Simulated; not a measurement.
## Single-point calculation, with input and output: CuSn3

- system: CuSn3 (P6₃/mmc, 8 atoms in the cell)
- method: DFT PBE, scalar-relativistic, plane waves, PAW, no spin polarisation

The structure derives from a Materials Project entry. Figures and captions count atoms from 1; the log counts them from 0 in places.

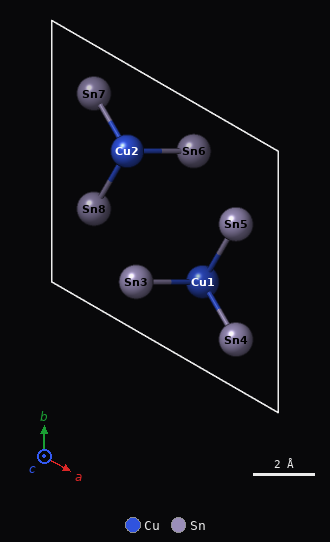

**Figure 1.** The structure (ball-and-stick view of the cell of the calculation, along the c axis; atoms are numbered from 1 in the order of the input). An atom can appear more than once, as a periodic image.

### Results in brief

- outcome: converged
- space group (tolerance 0.01 Å): P6₃/mmc (194)
- electrons treated: 122
- free energy: −49394.5447 eV
- Fermi energy: 9.862 eV
- gap on the k-point mesh: none (metallic)
- pressure: 0.02 GPa
- largest force (length of the vector): 0.003 eV/Å
- hardware: 2 threads of Intel Xeon @ 2.70GHz, 189 GiB of memory available, shared host
- wall time: 29 s (CPU time 55 s)
- peak memory: 0.85 GiB

### Input
```yaml
crystal:
  lattice:
    - [8.688066112, 0.0, 0.0]
    - [-4.344033056, 7.5240859628, 0.0]
    - [0.0, 0.0, 3.2191522935]
  atoms:
    - { symbol: Cu, position: [0.6666666667, 0.3333333333, 0.25] }
    - { symbol: Cu, position: [0.3333333333, 0.6666666667, 0.75] }
    - { symbol: Sn, position: [0.3726806144, 0.1863403072, 0.75] }
    - { symbol: Sn, position: [0.8136596928, 0.1863403072, 0.75] }
    - { symbol: Sn, position: [0.8136596928, 0.6273193856, 0.75] }
    - { symbol: Sn, position: [0.6273193856, 0.8136596928, 0.25] }
    - { symbol: Sn, position: [0.1863403072, 0.8136596928, 0.25] }
    - { symbol: Sn, position: [0.1863403072, 0.3726806144, 0.25] }
basis:
  ecutwfc: 420
kpoints:
  mp_grid: { grid: [6, 6, 10] }
hamiltonian:
  xc: pbe
scf:
  occupations: { method: gaussian, width: 0.15 }
output:
  forces: true
  stress: true
  eigenvalues: true
```

Launch command:
```bash
dft run input.yaml --threads 2 --pin off --max-ram 5120MiB --backend cpu --events-out ev --progress --plain --runs-dir out
```

### Log
```
Engine: dft, x86_64-unknown-linux-gnu
Pseudopotentials: kind: paw
Pseudopotential: Cu, paw, valence charge 19, recommended cutoff 420 eV (normal), Cu.paw
Pseudopotential: Sn, paw, valence charge 14, recommended cutoff 420 eV (normal), Sn.paw
Functional definition: PBE
  parameter kappa = 0.804
  parameter beta = 0.06672455060314922
  exchange = pbe_x(kappa = kappa, mu = beta*pi^2/3)
  correlation = pbe_c(beta = beta)
Crystal: 8 atoms, lattice volume = 210.435 Å³
Basis set: ecut = 420 eV, 4145 PW (Γ), exchange–correlation on 120×120×48 points (8 copies of the dense FFT grid, shifted against one another)
Bands: 74, of which v1, the nominal top of the filled ones, is band 61 counted from 1 (60 counted from 0)
Symmetry: 24 space group operations
Space group: P63/mmc (ITA 194), of the structure as read, at distance tolerance 5.9e-5 Å
k-points: 42 of 360
Non-local potential: Cu, projectors of the file, l = 0: 3, l = 1: 2, l = 2: 3, l = 3: 1
Non-local potential: Sn, projectors of the file, l = 0: 2, l = 1: 2, l = 2: 2, l = 3: 2
PAW form: soft (Blöchl's): semilocal exchange-correlation on the pseudo side does not see the compensation charge
PAW one-centre angular grid: Cu, 590 points (default); XC on 64 Gauss nodes
PAW one-centre angular grid: Sn, 590 points (default); XC on 64 Gauss nodes
Initial density: superposition of atomic densities (neutral atoms: chi_scale 0, normalization atom), corrected by the library's trained network
Initial wavefunctions: pseudopotential atomic-orbital guess
Functional: x = pbe(κ = 0.804, μ = 0.2195149727645171), c = pbe(β = 0.06672455060314922)
SCF iter   1: F=—  HF=-49394.543369 eV  |F-HF|=—  |Δ(HF+E_count)|=         —  Δρ=1.45e-3  dr2=5.57e-3  ethr=1.77e-3  ⟨swp⟩=6.8  Hψ=12353  notcnv=0  defer=2
preconditioner: auto → LDOS  [metal: Δε(μ)=0.003 eV  Ē_g=16.971 eV  σ=0.150 eV  W_gap=0.01  n_scr=56 (ndim 8)  ℏωp=26.4 eV  f_vac=0.039  D(μ)=3.55/eV (n_scr^D=18)  β→1.0]
SCF iter   2: F=—  HF=-49394.545368 eV  |F-HF|=—  |Δ(HF+E_count)|=   2.00e-3  Δρ=1.82e-3  dr2=4.29e-3  ethr=4.57e-6  ⟨swp⟩=2.0  Hψ=6094  notcnv=0  defer=3
SCF iter   3: F=—  HF=-49394.545945 eV  |F-HF|=—  |Δ(HF+E_count)|=   5.77e-4  Δρ=2.30e-3  dr2=6.57e-3  ethr=3.51e-6  ⟨swp⟩=2.0  Hψ=5443  notcnv=0  defer=3
SCF iter   4: F=—  HF=-49394.544627 eV  |F-HF|=—  |Δ(HF+E_count)|=   1.32e-3  Δρ=2.90e-4  dr2=1.23e-4  ethr=3.51e-6  ⟨swp⟩=2.0  Hψ=5273  notcnv=0  defer=3
SCF iter   5: F=—  HF=-49394.544605 eV  |F-HF|=—  |Δ(HF+E_count)|=   2.29e-5  Δρ=3.44e-5  dr2=4.41e-6  ethr=1.01e-7  ⟨swp⟩=2.7  Hψ=5277  notcnv=0  defer=3
SCF iter   6: F=—  HF=-49394.544681 eV  |F-HF|=—  |Δ(HF+E_count)|=   7.60e-5  Δρ=7.07e-6  dr2=8.46e-8  ethr=8.20e-11  ⟨swp⟩=8.9  Hψ=16309  notcnv=0
SCF iter   7: F=-49394.544681 eV  HF=-49394.544681 eV  |F-HF|=1.51e-8  |Δ(HF+E_count)|=   6.44e-8  Δρ=3.52e-6  dr2=1.79e-8  ethr=6.93e-11  ⟨swp⟩=2.4  Hψ=10997  notcnv=0
SCF 1 converged in 7 iterations: F = -49394.544681 eV  dr2 = 1.79e-8
  greatest PAW one-centre occupation: 1.000 electrons in one spin orbital (limit 2), on the Cu atom at site 1 (counted from 0), in its partial waves of l = 0
```

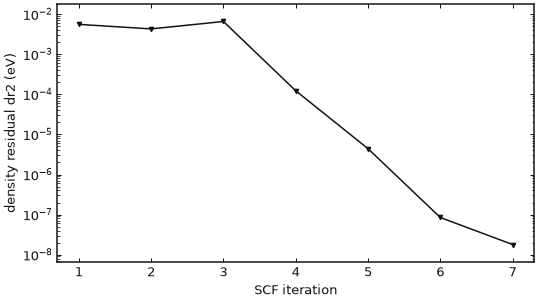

**Figure 2.** Convergence of the self-consistent field: density residual dr2 against the SCF iteration. The residual falls almost steadily, with no more than small rises.

```
SCF converged after 7 iterations
Free energy (F): -49394.544681 eV
Harris-Foulkes:  -49394.544681 eV  (|F-HF|=1.51e-8)
Internal energy: -49394.504852 eV  (E = F + TS)
E sigma→0 (E₀):  -49394.524767 eV
Entropy (-TS):   -0.039828 eV (-4.979 meV/atom)
Fermi energy:    9.862042 eV
--- Per-component energies (eV) ---
  E_band       = -1563.371063
  E_kinetic    = 1715.734303
  E_local      = -18194.724006  (includes V_loc(G=0)·N_el)
  E_nonlocal   = 589.339066
  E_hartree    = 9084.567962
  E_xc         = -2472.390752
  E_vxc        = -804.139739  (∫ρ·V_xc dr)
  E_paw        = -28144.947345  (= ΣΔE_a)
  E_vpaw       = -3038.694898  (= ΣTr[D̂ρ^β])
  E_aug_tail   = 0.000546  (compensation charges beyond the density's cutoff)
  E_ewald      = -11972.084626
  E_smearing   = -0.039828  (= −TS)
  E_closure    = -0.000000  (closes the sum)
  Σ components = -49394.544681   (vs F -49394.544681, Δ=0.00e0)
--- Forces (eV/Å), atoms counted from 1 ---
  atom   1  Cu     0.00000000    -0.00000000     0.00000000
  atom   2  Cu     0.00000000     0.00000000     0.00000000
  atom   3  Sn    -0.00292973    -0.00169148     0.00000000
  atom   4  Sn     0.00292973    -0.00169148     0.00000000
  atom   5  Sn     0.00000000     0.00338296     0.00000000
  atom   6  Sn     0.00292973     0.00169148     0.00000000
  atom   7  Sn    -0.00292973     0.00169148     0.00000000
  atom   8  Sn     0.00000000    -0.00338296     0.00000000
  max |Σ_I F_I| component: 5.64e-18 eV/Å
--- Stress (GPa, compression-positive) ---
       -0.001527       0.000000       0.000000
        0.000000      -0.001527       0.000000
        0.000000       0.000000       0.051872
  P = ⅓ Tr σ = 0.0163 GPa (0.163 kbar)
--- Band table (eV; the first three rows and the last of 42) ---
  k-point 0: bands = ["-103.0925", "-103.0925", "-60.4878", "-60.4878", "-60.4596", "-60.4596", "-60.4596", "-60.4596", "-11.7683", "-11.7461", "-11.7461", "-11.7093", "-11.7093", "-11.6993", "-11.6700", "-11.6584", "-11.6555", "-11.6462", "-11.6462", "-11.6329", "-11.6329", "-11.6224", "-11.6224", "-11.5973", "-11.5973", "-11.5956", "-11.5708", "-11.5708", "-11.5611", "-11.5611", "-11.5576", "-11.5300", "-11.5300", "-11.5283", "-11.5208", "-11.5208", "-11.5110", "-11.5030", "-0.7334", "0.8828", "0.8828", "1.7721", "2.1548", "2.1548", "4.5621", "6.3348", "6.3348", "6.4104", "6.5920", "6.7233", "6.7233", "6.8029", "6.8029", "6.8033", "6.8033", "7.5385", "8.2958", "8.2958", "9.4704", "9.4704", "9.9541", "10.2888", "10.2888", "12.2635", "12.9194", "12.9194", "13.5988", "15.4018", "15.4018", "15.6042", "16.0014", "16.9280", "16.9280", "16.9348"]
  k-point 1: bands = ["-103.0925", "-103.0925", "-60.4881", "-60.4881", "-60.4596", "-60.4596", "-60.4596", "-60.4596", "-11.7462", "-11.7261", "-11.7261", "-11.6945", "-11.6945", "-11.6845", "-11.6658", "-11.6619", "-11.6559", "-11.6484", "-11.6484", "-11.6429", "-11.6429", "-11.6157", "-11.6157", "-11.6046", "-11.6046", "-11.6021", "-11.5708", "-11.5708", "-11.5604", "-11.5604", "-11.5590", "-11.5381", "-11.5339", "-11.5339", "-11.5244", "-11.5244", "-11.5099", "-11.5098", "-0.5816", "1.0284", "1.0284", "1.9207", "2.2924", "2.2924", "4.7275", "6.3779", "6.3779", "6.4515", "6.6247", "6.6946", "6.6946", "6.7431", "6.7431", "6.7686", "6.7686", "7.7083", "8.5497", "8.5497", "9.5496", "9.5496", "9.9588", "10.4544", "10.4544", "12.2300", "12.3685", "12.9943", "12.9943", "13.8796", "13.8796", "14.5480", "15.1689", "15.1689", "15.7377", "16.8500"]
  k-point 2: bands = ["-103.0924", "-103.0924", "-60.4888", "-60.4888", "-60.4596", "-60.4596", "-60.4595", "-60.4595", "-11.6892", "-11.6876", "-11.6876", "-11.6832", "-11.6812", "-11.6812", "-11.6641", "-11.6597", "-11.6570", "-11.6570", "-11.6340", "-11.6340", "-11.6244", "-11.6176", "-11.6144", "-11.6144", "-11.6024", "-11.6024", "-11.5745", "-11.5745", "-11.5631", "-11.5617", "-11.5594", "-11.5594", "-11.5388", "-11.5388", "-11.5313", "-11.5313", "-11.5248", "-11.5087", "-0.1253", "1.4657", "1.4657", "2.3601", "2.6995", "2.6995", "5.2156", "6.4833", "6.4833", "6.5018", "6.5018", "6.5442", "6.6946", "6.6946", "6.7071", "6.7712", "6.7712", "8.2118", "9.2001", "9.2001", "9.2599", "9.6793", "9.6793", "10.8169", "10.8169", "10.9270", "11.8627", "11.8627", "12.1236", "12.4827", "12.4827", "12.8293", "13.5554", "13.5554", "15.0008", "16.1055"]
  k-point 41: bands = ["-103.0924", "-103.0924", "-60.4906", "-60.4906", "-60.4594", "-60.4594", "-60.4594", "-60.4594", "-11.7180", "-11.7180", "-11.7152", "-11.7152", "-11.7149", "-11.7149", "-11.6794", "-11.6794", "-11.6670", "-11.6670", "-11.6430", "-11.6430", "-11.5951", "-11.5951", "-11.5761", "-11.5761", "-11.5755", "-11.5755", "-11.5441", "-11.5441", "-11.5375", "-11.5375", "-11.5314", "-11.5314", "-11.4965", "-11.4965", "-11.4874", "-11.4874", "-11.4860", "-11.4860", "3.3577", "3.3577", "3.6328", "3.6328", "3.9167", "3.9167", "5.5399", "5.5399", "6.1243", "6.1243", "6.1310", "6.1310", "6.7888", "6.7888", "6.8756", "6.8756", "7.3152", "7.3152", "7.3915", "7.3915", "8.8250", "8.8250", "9.2996", "9.2996", "10.0557", "10.0557", "10.7402", "10.7402", "11.8191", "11.8191", "12.0694", "12.0694", "12.3626", "12.3626", "14.9827", "14.9827"]
```

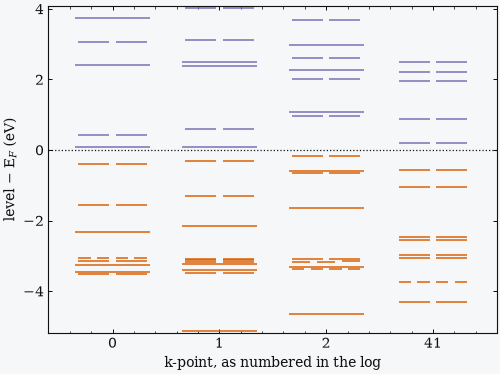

**Figure 3.** Kohn–Sham levels near the Fermi level (dotted) at the few k-points that the log prints; levels within 0.02 eV of each other stand side by side. The system is metallic on the full mesh.
